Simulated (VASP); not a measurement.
# Electronic density of states of HfO₂

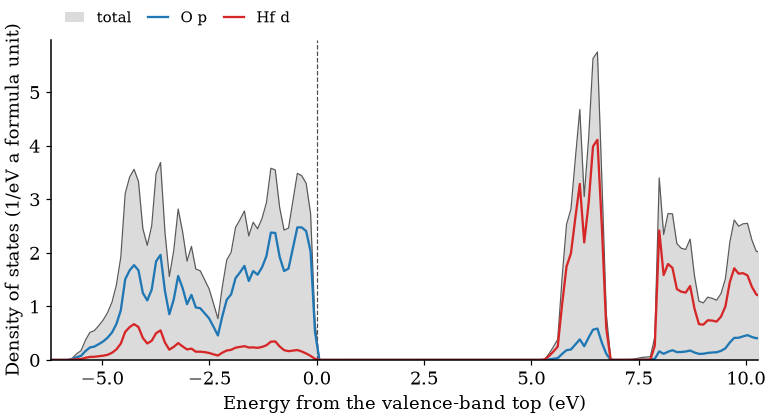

HfO₂, tetragonal, space group P4₂/nmc (No. 137); a = 3.560 Å and c = 5.173 Å. An r²SCAN calculation by VASP (11 × 11 × 8 k-points). The cell was relaxed with r²SCAN. Zero is the top of the valence band.

Between 0 and 5.29 eV the mesh has no states: that is the gap. The filled states reach without a break from zero down to about −5.7 eV and hold 12 electrons a formula unit; taken together they are mostly O p (about 60 %). The run's other 10 electrons a formula unit lie deeper. In the first eV above the gap the states are mostly Hf d (about 70 %). Gaps from r²SCAN tend to be too small. Shares are parts of the total, and like the curves by orbital they count only what lies inside spheres round the atoms. Spin–orbit coupling is left out. Pure HfO₂ takes this form only at high temperature.

The run (VASP, SCF and DOS, r2SCAN, HfO2, 6 atoms, k-mesh 11×11×8, cutoff 520 eV) took 86 s on 4 MPI ranks of Intel Xeon 6975P-C (Granite Rapids), shared host.
